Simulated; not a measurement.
**B_i (void) in SiC (P6_3mc), charge 0**

Wanted: the geometry of B_i (void) at charge 0 in SiC (P6_3mc), and the states that it brings. We take a cell of 108 host atoms with 1 B put in.

Method: plane-wave PAW DFT, r2SCAN; relaxation and single points of a defect supercell.

### Step 1. Set-up

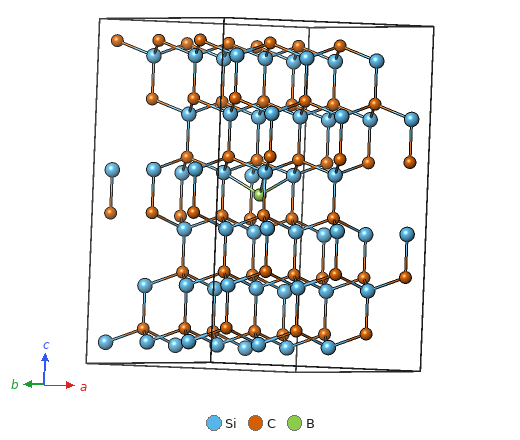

The cell as given, slightly off an axis (silicon blue, carbon orange, boron green).

The cell holds 109 atoms: 54 Si, 54 C and 1 B. Cell: a = 9.236 Å, b = 9.236 Å, c = 15.108 Å, α = 90.0°, β = 90.0°, γ = 120.0°. It derives from SiC (space group P6_3mc). Nearest the centre at fractional (0.111, 0.222, 0.437): B109 at 0.00 Å, Si5 at 2.01 Å, Si53 at 2.01 Å, Si17 at 2.01 Å, C8 at 2.01 Å, C56 at 2.01 Å, C20 at 2.01 Å, Si74 at 2.37 Å.

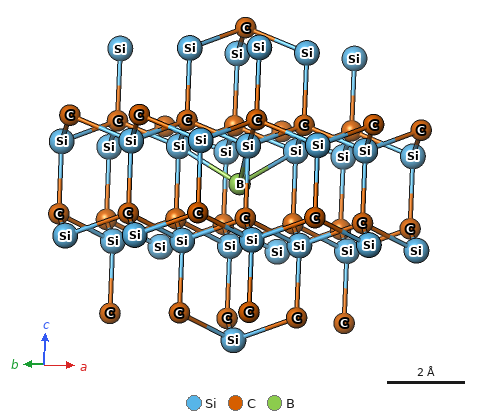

The atoms within 5 Å of the centre.

The host's dielectric constants go in as inputs: (7.09, 7.09, 7.35) for the electrons alone, (10.43, 10.43, 10.95) with the ions, computed on the host (DFPT, PBEsol, on the r2SCAN cell), and a cell off the functional's own equilibrium shifts the ionic part.

The cell's shortest repeat is 9.2 Å.

Spin is on, and the cell's moment is fixed at 1 μB.

### Step 2. Relaxing the atoms, r2SCAN

Each atom starts 0.05 Å or so off its site in a random direction: a symmetric start keeps its symmetry, and would miss off-centre moves and Jahn–Teller distortions. Forces are taken at one point at (¼, ¼, ¼). The electron count is odd, so at least one spin is unpaired; this run locks the moment at 1 μB.

Input file q0_M1.relax/input.yaml:

```yaml
crystal:
  lattice:
    - [9.23599493, 0.0, 0.0]
    - [-4.61799746, 7.99860624, 0.0]
    - [0.0, 0.0, 15.1078644]
  atoms:
    - { symbol: Si, position: [0.11111111, 0.22222222, 0.8329854] }
    - { symbol: Si, position: [0.22222222, 0.11111111, 0.3329854] }
    - { symbol: Si, position: [0.22222222, 0.11111111, 0.66650102] }
    - { symbol: Si, position: [0.11111111, 0.22222222, 0.16650102] }
    - { symbol: Si, position: [0.0, 0.0, 0.49972248] }
[... 2 atom lines left out ...]
    - { symbol: C, position: [0.0, 0.0, 0.37436694] }
    - { symbol: C, position: [0.11111111, 0.22222222, 0.70799668] }
    - { symbol: C, position: [0.22222222, 0.11111111, 0.20799668] }
    - { symbol: C, position: [0.22222222, 0.11111111, 0.54152848] }
[... 2 atom lines left out ...]
    - { symbol: Si, position: [0.22222222, 0.44444444, 0.3329854] }
    - { symbol: Si, position: [0.22222222, 0.44444444, 0.66650102] }
[... 1 atom line left out ...]
    - { symbol: Si, position: [0.0, 0.33333333, 0.49972248] }
[... 2 atom lines left out ...]
    - { symbol: C, position: [0.0, 0.33333333, 0.37436694] }
[... 1 atom line left out ...]
    - { symbol: C, position: [0.22222222, 0.44444444, 0.20799668] }
    - { symbol: C, position: [0.22222222, 0.44444444, 0.54152848] }
[... 2 atom lines left out ...]
    - { symbol: Si, position: [0.22222222, 0.77777778, 0.3329854] }
[... 2 atom lines left out ...]
    - { symbol: Si, position: [0.0, 0.66666667, 0.49972248] }
[... 2 atom lines left out ...]
    - { symbol: C, position: [0.0, 0.66666667, 0.37436694] }
[... 2 atom lines left out ...]
    - { symbol: C, position: [0.22222222, 0.77777778, 0.54152848] }
[... 2 atom lines left out ...]
    - { symbol: Si, position: [0.55555556, 0.11111111, 0.3329854] }
[... 2 atom lines left out ...]
    - { symbol: Si, position: [0.33333333, 0.0, 0.49972248] }
[... 2 atom lines left out ...]
    - { symbol: C, position: [0.33333333, 0.0, 0.37436694] }
[... 2 atom lines left out ...]
    - { symbol: C, position: [0.55555556, 0.11111111, 0.54152848] }
[... 2 atom lines left out ...]
    - { symbol: Si, position: [0.55555556, 0.44444444, 0.3329854] }
[... 2 atom lines left out ...]
    - { symbol: Si, position: [0.33333333, 0.33333333, 0.49972248] }
[... 2 atom lines left out ...]
    - { symbol: C, position: [0.33333333, 0.33333333, 0.37436694] }
[... 2 atom lines left out ...]
    - { symbol: C, position: [0.55555556, 0.44444444, 0.54152848] }
[... 2 atom lines left out ...]
    - { symbol: Si, position: [0.55555556, 0.77777778, 0.3329854] }
[... 2 atom lines left out ...]
    - { symbol: Si, position: [0.33333333, 0.66666667, 0.49972248] }
[... 2 atom lines left out ...]
    - { symbol: C, position: [0.33333333, 0.66666667, 0.37436694] }
[... 2 atom lines left out ...]
    - { symbol: C, position: [0.55555556, 0.77777778, 0.54152848] }
[... 2 atom lines left out ...]
    - { symbol: Si, position: [0.88888889, 0.11111111, 0.3329854] }
    - { symbol: Si, position: [0.88888889, 0.11111111, 0.66650102] }
[... 1 atom line left out ...]
    - { symbol: Si, position: [0.66666667, 0.0, 0.49972248] }
[... 2 atom lines left out ...]
    - { symbol: C, position: [0.66666667, 0.0, 0.37436694] }
[... 1 atom line left out ...]
    - { symbol: C, position: [0.88888889, 0.11111111, 0.20799668] }
    - { symbol: C, position: [0.88888889, 0.11111111, 0.54152848] }
[... 2 atom lines left out ...]
    - { symbol: Si, position: [0.88888889, 0.44444444, 0.3329854] }
[... 2 atom lines left out ...]
    - { symbol: Si, position: [0.66666667, 0.33333333, 0.49972248] }
[... 2 atom lines left out ...]
    - { symbol: C, position: [0.66666667, 0.33333333, 0.37436694] }
[... 2 atom lines left out ...]
    - { symbol: C, position: [0.88888889, 0.44444444, 0.54152848] }
[... 2 atom lines left out ...]
    - { symbol: Si, position: [0.88888889, 0.77777778, 0.3329854] }
[... 2 atom lines left out ...]
    - { symbol: Si, position: [0.66666667, 0.66666667, 0.49972248] }
[... 2 atom lines left out ...]
    - { symbol: C, position: [0.66666667, 0.66666667, 0.37436694] }
[... 2 atom lines left out ...]
    - { symbol: C, position: [0.88888889, 0.77777778, 0.54152848] }
[... 1 atom line left out ...]
    - { symbol: B, position: [0.111111, 0.222222, 0.437048] }
  host:
    repeats: [3, 3, 1]
    atoms:
      - { symbol: Si, position: [0.33333333, 0.66666667, 0.8329854] }
      - { symbol: Si, position: [0.66666667, 0.33333333, 0.3329854] }
      # ... 10 more atoms of the perfect host
basis:
  ecutwfc: 500
  xc_grid: 2
hamiltonian:
  xc: r2scan
  pseudopotentials: { kind: paw, paw: { folder: soft_1 } }
kpoints:
  mp_grid: { grid: [1, 1, 1], shift: [0.25, 0.25, 0.25] }
magnetization:
  spin_polarized: true
  initial_magnetization: 1
  spin_locking: { lock_magnetization: hard }
scf:
  occupations: { method: fixed }
  max_iter: 80
output:
  forces: true
  charged_corrections:
    epsilon: [7.09, 7.09, 7.35]
    static_epsilon: [10.43, 10.43, 10.95]
    defect_position: [0.111111, 0.222222, 0.437048]
relax:
  f_tol: 0.02
  max_steps: 80
  random_displacement: { amplitude: 0.05, seed: 581 }
checkpoint:
  write: "../q0_M1.relax.run"
  compress: false
  write_wavefunctions: true
  write_every: 100000
```

Command:

```sh
$ dft run input.yaml --threads 4 --pin off --max-ram 15073MiB --backend cpu --events-out ev --progress --plain --runs-dir out
```

Numbers of over 12 decimals in the logs are rounded to 6 here.

The program printed:

```text
[... repeated set-up lines and file paths are left out, and long positions are rounded to six places ...]
Warning: This run holds its total moment fixed (magnetization.spin_locking.lock_magnetization: hard) and mixes its density by anderson or broyden (scf.mixing.algorithm, typed or taken by auto). [...]
Engine: dft, aarch64-unknown-linux-gnu
Pseudopotentials: kind: paw
Pseudopotential: Si, paw, valence charge 4, recommended cutoff 500 eV (meta_gga), soft_1/Si.paw
Pseudopotential: C, paw, valence charge 4, recommended cutoff 500 eV (meta_gga), soft_1/C.paw
Pseudopotential: B, paw, valence charge 3, recommended cutoff 500 eV (meta_gga), soft_1/B.paw
Functional definition: r2SCAN
  parameter k0 = 0.174
  parameter k1 = 0.065
  parameter a1 = 4.9479
  exchange = r2scan_x(k0 = k0, k1 = k1, a1 = a1)
  correlation = r2scan_c
Crystal: 109 atoms, lattice volume = 1116.095 Å³
Basis set: ecut = 500 eV, 28399 PW (Γ), exchange–correlation on 144×144×240 points (8 copies of the dense FFT grid, shifted against one another)
Bands: 327, of which v1, the nominal top of the filled ones, is band 218 counted from 1 (217 counted from 0)
Symmetry: 1 space group operations
k-points: 1
Non-local potential: Si, projectors of the file, l = 0: 2, l = 1: 2, l = 2: 1
Non-local potential: C, projectors of the file, l = 0: 2, l = 1: 2, l = 2: 1
Non-local potential: B, projectors of the file, l = 0: 2, l = 1: 2, l = 2: 1
PAW form: soft (Blöchl's): semilocal exchange-correlation on the pseudo side does not see the compensation charge
PAW frozen core: Si, regenerated for the run's functional (the file was generated under x = pbe(κ = 0.804, μ = 0.219515), c = pbe(β = 0.066725))
PAW frozen core: C, regenerated for the run's functional (the file was generated under x = pbe(κ = 0.804, μ = 0.219515), c = pbe(β = 0.066725))
PAW frozen core: B, regenerated for the run's functional (the file was generated under x = pbe(κ = 0.804, μ = 0.219515), c = pbe(β = 0.066725))
PAW one-centre angular grid: Si, 302 points (default); XC on 160 Gauss nodes
PAW one-centre angular grid: C, 302 points (default); XC on 219 of its mesh's 2255 points in the sphere
PAW one-centre angular grid: B, 302 points (default); XC on 223 of its mesh's 2233 points in the sphere
Initial density: superposition of atomic densities (chi_scale 0.1, normalization cell)
Starting moments: Σ|m| = 1 μB on 109 of 109 sites
Initial wavefunctions: pseudopotential atomic-orbital guess
Functional: x = r2scan, c = r2scan; τ floored in thin density (d = 2e-4 eV/Å³)
SCF iter   1: F=—  HF=-48352.325136 eV  |F-HF|=—  |Δ(HF+E_count)|=         —  Δρ=7.18e-2 (↑7.18e-2 ↓7.18e-2)  dr2=2.86e2  dr2_τ=7.47e0  dr2_m=7.52e-2  M=1.000 μB ∫|m|=1.004 μB  β_m=1.20  ethr=3.10e-3  ⟨swp⟩=5.0  Hψ=2248  notcnv=0  defer=206
preconditioner: auto → Resta (q_TF=auto, 2.332 Å⁻¹)  ε∞=3.9  [insulator: Δε(μ)=0.172 eV  Ē_g=13.720 eV  n_scr=244 (ndim 8)  ℏωp=23.2 eV  f_vac=0.000  ε∞_Penn≈3.9]
spin=Collinear: Resta preconditioning applied to the charge; magnetization (m = ρ↑ − ρ↓) channel mixes plain (no charge-response kernel on spin).
SCF iter   2: F=—  HF=-48296.331669 eV  |F-HF|=—  |Δ(HF+E_count)|=    5.60e1  Δρ=4.18e-2 (↑4.18e-2 ↓4.18e-2)  dr2=9.35e1  dr2_τ=3.87e-1  dr2_m=3.54e-3  M=1.000 μB ∫|m|=1.120 μB  β_m=1.20  ethr=3.10e-3  ⟨swp⟩=3.0  Hψ=1125  notcnv=0  defer=214  κ⁻¹=1.0e0(r=1)
SCF iter   3: F=—  HF=-48278.938048 eV  |F-HF|=—  |Δ(HF+E_count)|=    1.74e1  Δρ=1.58e-2 (↑1.56e-2 ↓1.58e-2)  dr2=7.68e0  dr2_τ=3.59e-2  dr2_m=1.18e-2  M=1.000 μB ∫|m|=1.230 μB  β_m=1.20  ethr=3.10e-3  ⟨swp⟩=3.0  Hψ=1020  notcnv=0  defer=211  κ⁻¹=6.2e-2(r=2)
SCF iter   4: F=—  HF=-48279.762701 eV  |F-HF|=—  |Δ(HF+E_count)|=   8.25e-1  Δρ=1.05e-2 (↑1.05e-2 ↓1.04e-2)  dr2=2.85e0  dr2_τ=1.51e-2  dr2_m=6.25e-3  M=1.000 μB ∫|m|=1.176 μB  β_m=1.20  ethr=1.77e-3  ⟨swp⟩=3.0  Hψ=999  notcnv=0  defer=215  κ⁻¹=3.5e-3(r=3)
SCF iter   5: F=—  HF=-48280.199769 eV  |F-HF|=—  |Δ(HF+E_count)|=   4.37e-1  Δρ=2.07e-3 (↑1.83e-3 ↓2.07e-3)  dr2=1.37e-1  dr2_τ=2.58e-3  dr2_m=1.03e-2  M=1.000 μB ∫|m|=1.215 μB  β_m=1.20  ethr=6.56e-4  ⟨swp⟩=4.0  Hψ=899  notcnv=0  defer=215  κ⁻¹=4.8e-4(r=4)
SCF iter   6: F=—  HF=-48280.235191 eV  |F-HF|=—  |Δ(HF+E_count)|=   3.54e-2  Δρ=1.25e-3 (↑1.15e-3 ↓1.25e-3)  dr2=6.92e-2  dr2_τ=3.76e-4  dr2_m=1.10e-3  M=1.000 μB ∫|m|=1.172 μB  β_m=1.20  ethr=3.15e-5  ⟨swp⟩=4.0  Hψ=1006  notcnv=0  defer=215  κ⁻¹=1.8e-4(r=5)
SCF iter   7: F=—  HF=-48280.241795 eV  |F-HF|=—  |Δ(HF+E_count)|=   6.60e-3  Δρ=6.17e-4 (↑5.50e-4 ↓6.17e-4)  dr2=8.17e-3  dr2_τ=8.77e-5  dr2_m=2.83e-4  M=1.000 μB ∫|m|=1.166 μB  β_m=1.20  ethr=1.59e-5  ⟨swp⟩=3.5  Hψ=1005  notcnv=0  defer=215  κ⁻¹=4.1e-5(r=6)
SCF iter   8: F=—  HF=-48280.244597 eV  |F-HF|=—  |Δ(HF+E_count)|=   2.80e-3  Δρ=3.17e-4 (↑3.16e-4 ↓3.17e-4)  dr2=3.20e-3  dr2_τ=1.97e-5  dr2_m=1.30e-4  M=1.000 μB ∫|m|=1.159 μB  β_m=1.20  ethr=1.88e-6  ⟨swp⟩=3.0  Hψ=997  notcnv=0  defer=215  κ⁻¹=8.2e-6(r=7)
SCF iter   9: F=—  HF=-48280.245821 eV  |F-HF|=—  |Δ(HF+E_count)|=   1.22e-3  Δρ=1.84e-4 (↑1.84e-4 ↓1.53e-4)  dr2=9.79e-4  dr2_τ=4.83e-6  dr2_m=2.82e-5  M=1.000 μB ∫|m|=1.155 μB  β_m=1.20  ethr=7.36e-7  ⟨swp⟩=3.0  Hψ=895  notcnv=0  defer=215  κ⁻¹=1.6e-6(r=8)
[...]
relax step   5: F+E_penalty+E_count = -48285.89816309 eV  Δ(F+E_penalty+E_count) = -1.964e-2 eV  max|allowed force component| = 2.647e-1 eV/Å  Δτ_max = 0.0458 Å  (6 SCF iters, dr2 threshold 8.31e-6 eV, accepted)
relax step   6: F+E_penalty+E_count = -48285.90569322 eV  Δ(F+E_penalty+E_count) = -7.530e-3 eV  max|allowed force component| = 1.568e-1 eV/Å  Δτ_max = 0.0367 Å  (6 SCF iters, dr2 threshold 4.38e-6 eV, accepted)
relax step   7: F+E_penalty+E_count = -48285.88380325 eV  Δ(F+E_penalty+E_count) = +2.189e-2 eV  max|allowed force component| = 5.041e-1 eV/Å  Δτ_max = 0.0300 Å  (6 SCF iters, dr2 threshold 8.63e-6 eV, rejected (line search))
relax step   8: F+E_penalty+E_count = -48285.91021684 eV  Δ(F+E_penalty+E_count) = -4.524e-3 eV  max|allowed force component| = 3.239e-2 eV/Å  Δτ_max = 0.0147 Å  (10 SCF iters, accepted)
[...]
relax step   9: F+E_penalty+E_count = -48285.91035516 eV  Δ(F+E_penalty+E_count) = -1.383e-4 eV  max|allowed force component| = 5.411e-3 eV/Å  Δτ_max = 0.0042 Å  (6 SCF iters, accepted)
NSCF: frozen V_eff on 1 k-points
the band table was solved once a step of the walk had ended and its energy, with any forces and stress, was formed, with the checks that follow a solve (3487 applications of the Hamiltonian). They found nothing against the state; [...]
iter 1 solved again at ethr=7.87e-12 eV; its pass at ethr=3.10e-3 eV (dr2=3.42e-8 eV) is discarded
SCF iter   1: F=—  HF=-48285.910355 eV  |F-HF|=—  |Δ(HF+E_count)|=         —  Δρ=1.09e-6 (↑1.07e-6 ↓1.09e-6)  dr2=3.42e-8  dr2_τ=1.90e-10  dr2_m=1.42e-10  M=1.000 μB ∫|m|=1.164 μB  β_m=1.20  ethr=7.87e-12  ⟨swp⟩=1.0  Hψ=1822  notcnv=0
SCF iter   2: F=-48285.910355 eV  HF=-48285.910355 eV  |F-HF|=7.19e-9  |Δ(HF+E_count)|=   5.30e-9  Δρ=8.09e-7 (↑8.05e-7 ↓8.09e-7)  dr2=1.88e-8  dr2_τ=9.33e-11  dr2_m=7.16e-12  M=1.000 μB ∫|m|=1.164 μB  ethr=7.85e-12  ⟨swp⟩=2.5  Hψ=1098  notcnv=0
SCF 10 converged in 2 iterations: F = -48285.910355 eV  dr2 = 1.88e-8
NSCF: frozen V_eff on 1 k-points
the band table was solved once a step of the walk had ended and its energy, with any forces and stress, was formed, with the checks that follow a solve (2129 applications of the Hamiltonian). They found nothing against the state; [...]
SCF converged after 2 iterations
Stability not checked: this state was not tested for a lower state beside it, because the mixer in use, unlike msr1, does not test its closes by its own steps (another_mixer; see scf.mixing.algorithm and scf.lower_state_search)
Magnetization: 1.0000 μB (218.0000 up, 217.0000 down)
Absolute magnetization: 1.1677 μB (∫|ρ↑−ρ↓|, with the PAW one-centre terms)
Spin contamination: 0.0015 ħ² per cell (⟨S²⟩ above its minimum at these occupations)
Per-site moments (μB) at R_I (Å): [(0.000214074, 0.775707), (0.00554225, 0.755069), (0.000276994, 0.771274), [... 106 left out ...]
Free energy (F): -48285.910355 eV
Harris-Foulkes:  -48285.910355 eV  (|F-HF|=7.19e-9)
Internal energy: -48285.910355 eV  (E = F + TS)
E sigma→0 (E₀):  -48285.910355 eV
Fermi energy:    11.998323 (↑ 11.998323, ↓ 10.688027) eV
--- Per-component energies (eV) ---
  E_band       = 1401.937115
  E_kinetic    = 7269.497724
  E_local      = -5147.182261  (includes V_loc(G=0)·N_el)
  E_nonlocal   = 2385.732723
  E_hartree    = 1755.787791
  E_xc         = -5512.743115
  E_vxc        = -6409.295965  (∫ρ·V_xc dr)
  E_paw        = -33553.681454  (= ΣΔE_a)
  E_vpaw       = -507.226656  (= ΣTr[D̂ρ^β])
  E_aug_tail   = 0.000799  (compensation charges beyond the density's cutoff)
  E_vtau       = 298.835295  (kinetic-family band-sum trace: ∫τ·v_τ [+ j·A + Jᵃ·Aᵃ] dr)
  E_ewald      = -15477.838943
  E_core_change = -5.483619  (= ΣΔE_core)
  E_smearing   = -0.000000  (= −TS)
  E_closure    = 0.000000  (closes the sum)
  Σ components = -48285.910355   (vs F -48285.910355, Δ=0.00e0)
--- Forces (eV/Å), atoms counted from 1 ---
  atom   1  Si    -0.00024491    -0.00012787     0.00024296
  atom   2  Si     0.00012346    -0.00097388    -0.00140675
  [... 2 atoms left out ...]
  atom   5  Si     0.00002725     0.00541422    -0.00292715
  [... 2 atoms left out ...]
  atom   8  C     -0.00018015    -0.00256636    -0.00346695
  [... 5 atoms left out ...]
  atom  14  Si    -0.00053129    -0.00185919    -0.00059476
  [... 2 atoms left out ...]
  atom  17  Si    -0.00517771     0.00288414    -0.00232284
  [... 2 atoms left out ...]
  atom  20  C      0.00142441    -0.00147703     0.00035006
  [... 32 atoms left out ...]
  atom  53  Si     0.00274491     0.00126346    -0.00175563
  [... 2 atoms left out ...]
  atom  56  C     -0.00128830    -0.00039552    -0.00109228
  [... 17 atoms left out ...]
  atom  74  Si    -0.00023034     0.00047943    -0.00050992
  [... 34 atoms left out ...]
  atom 109  B      0.00122259     0.00247326     0.00026577
  max |Σ_I F_I| component: 2.91e-2 eV/Å
--- Band table (eV) ---
  k-point 0 ↑: bands = ["-7.0747", "-6.2720", "-6.0612", "-5.9451", [... 319 left out ...] "18.1808", "18.2069", "18.2215", "18.2668"]
  k-point 0 ↓: bands = ["-7.0409", "-6.2519", "-6.0473", "-5.9197", [... 319 left out ...] "18.2020", "18.2255", "18.2382", "18.2826"]
--- Relaxed structure (9 steps of the walk, 8 accepted, 0 SCFs on fresh bases) ---
  F+E_penalty+E_count = -48285.91035516 eV   max|allowed force component| = 5.411e-3 eV/Å
  atoms:
    - { symbol: Si, position: [0.111909, 0.222009, 0.833955] }
    - { symbol: Si, position: [0.227489, 0.105201, 0.327332] }
    [... 2 atoms left out ...]
    - { symbol: Si, position: [0.003355, 0.010004, 0.502799] }
    [... 2 atoms left out ...]
    - { symbol: C, position: [0.003035, 0.011051, 0.375167] }
    [... 5 atoms left out ...]
    - { symbol: Si, position: [0.227304, 0.458895, 0.327560] }
    [... 2 atoms left out ...]
    - { symbol: Si, position: [0.003829, 0.329427, 0.502932] }
    [... 2 atoms left out ...]
    - { symbol: C, position: [0.003161, 0.329958, 0.375368] }
    [... 32 atoms left out ...]
    - { symbol: Si, position: [0.323152, 0.329892, 0.502781] }
    [... 2 atoms left out ...]
    - { symbol: C, position: [0.321623, 0.329796, 0.375136] }
    [... 17 atoms left out ...]
    - { symbol: Si, position: [0.874356, 0.105817, 0.327591] }
    [... 34 atoms left out ...]
    - { symbol: B, position: [0.109566, 0.223786, 0.404282] }
```

Elapsed: 10 min, on 4 threads of Arm Neoverse V2, shared host; peak memory 5.3 GiB; 40 min of CPU time.

Relaxation path:

| step | energy less that of the first step (eV) | largest force component (eV/Å) |
| --- | --- | --- |
| 1 | 0.0000 | 3.8064 |
| 2 | -3.4837 | 4.0262 |
| 3 | -5.2525 | 2.4939 |
| 4 | -5.6323 | 0.3647 |
| 5 | -5.6520 | 0.2647 |
| 6 | -5.6595 | 0.1568 |
| 7 | -5.6376 | 0.5041 |
| 8 | -5.6640 | 0.0324 |
| 9 | -5.6642 | 0.0054 |

Relaxation step 7 was tried and not accepted.

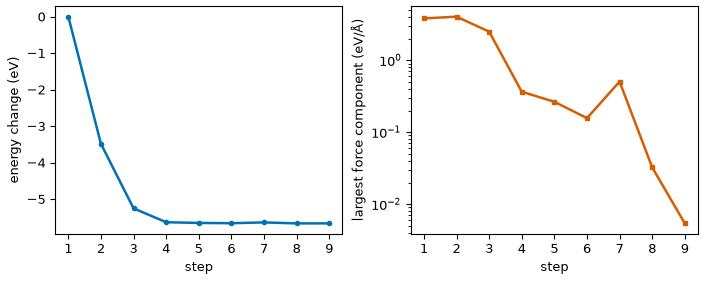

Energy and largest force along the relaxation.

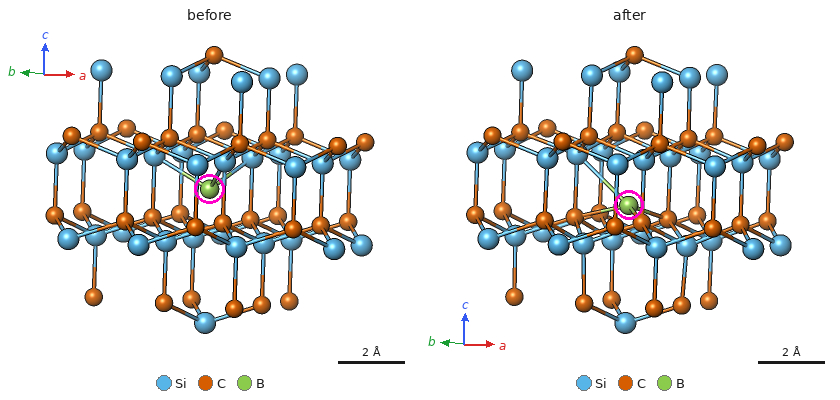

Before and after: the atoms that start within 5 Å of the centre. B109, which moves most, is ringed if it is among them.

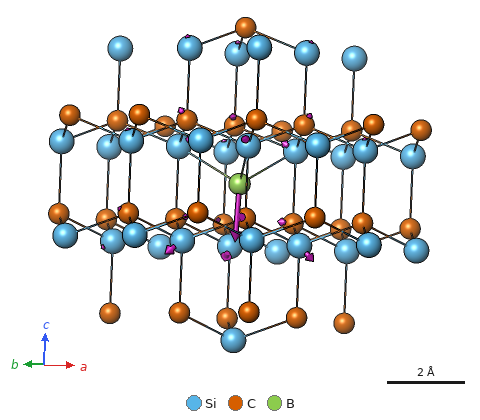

Displacements in the relaxation from the typed sites near the centre, exaggerated, the mean shift taken out; the longest in the cell stands for 0.50 Å.

The atoms that moved most (Å, from the sites as typed, ahead of the random displacement, the mean shift of all atoms taken out):

| atom | dx | dy | dz | length |
| --- | --- | --- | --- | --- |
| B109 | -0.018 | 0.009 | -0.499 | 0.499 |
| Si74 | -0.106 | -0.046 | -0.085 | 0.143 |
| Si14 | -0.016 | 0.112 | -0.086 | 0.142 |
| Si2 | 0.080 | -0.051 | -0.089 | 0.130 |
| C56 | -0.088 | -0.032 | 0.008 | 0.094 |
| Si53 | -0.074 | -0.031 | 0.043 | 0.091 |
| Si5 | -0.011 | 0.077 | 0.043 | 0.089 |
| C8 | -0.019 | 0.085 | 0.008 | 0.088 |

The largest force component ends at 0.0054 eV/Å, within the tolerance of 0.02 eV/Å. The energy fell by 5.66 eV, counted from the randomly displaced start.

Neighbours of B109 at the end:

| atom | distance (Å) |
| --- | --- |
| C56 | 1.752 |
| C20 | 1.756 |
| C8 | 1.758 |
| Si14 | 2.209 |
| Si74 | 2.210 |
| Si2 | 2.220 |
| Si17 | 2.254 |
| Si53 | 2.266 |
| Si5 | 2.267 |

(Part 1 of 2 ends here.)

[Logs are printed without paths, hosts, clocks, repeated set-up lines and the standing remarks that a program may print on its own settings, such as how far it seeks lower states.]

[Hosts, paths, dates, database ids (printed as entryN), source tags and the programs' standing remarks are cut or masked in the printed files.]

[A defect's name tells the site on which it was built; relaxed atoms can leave that site.]

[For some hosts the program warned that the k-mesh of the response run may be too coarse for force constants and the static dielectric constant; such warnings are not shown here.]
